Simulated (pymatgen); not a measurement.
# GaMo₃: X-ray and neutron lines compared

GaMo₃ (space group Pm3̄n, No. 223), a = 4.945 Å. The two patterns below are simulations from the same structure, for X-rays of 0.4138 Å and neutrons of 1.1545 Å (without magnetic scattering). The axis Q = 4π sin θ/λ doesn’t depend on the wavelength, so lines of the same planes stand at the same place.

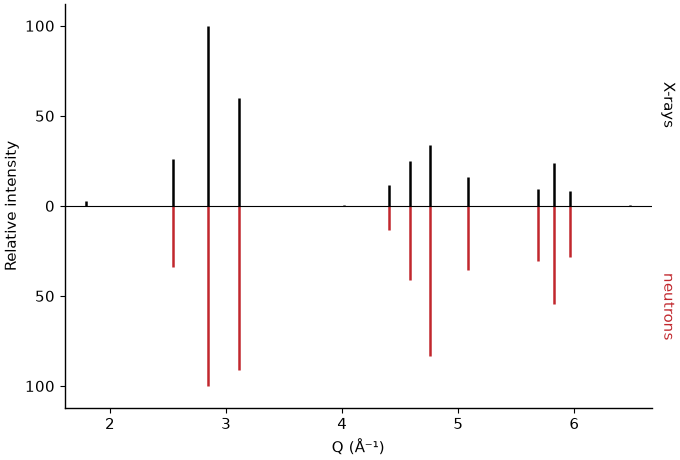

(210), at d = 2.211 Å, is the strongest line with both in the range shown. (321) goes from 34 % with X-rays to 83 % with neutrons. X-rays scatter from electrons, so Mo with 42 of them outweighs Ga with 31, and the atoms' scattering falls off towards high Q. Neutrons scatter from nuclei, without such a fall-off, and with scattering lengths that have nothing to do with the number of electrons: 6.7 fm for Mo and 7.3 fm for Ga. Both patterns are scaled to their strongest line in the range shown; lines under about 0.5 % are missing.

Measured cost of the runs behind these results (pymatgen, GaMo3), all on 1 thread of Arm Neoverse N1, shared host:

| run | wall time |
| --- | --- |
| X-ray powder pattern | 2 s |
| neutron powder pattern | 1.9 s |
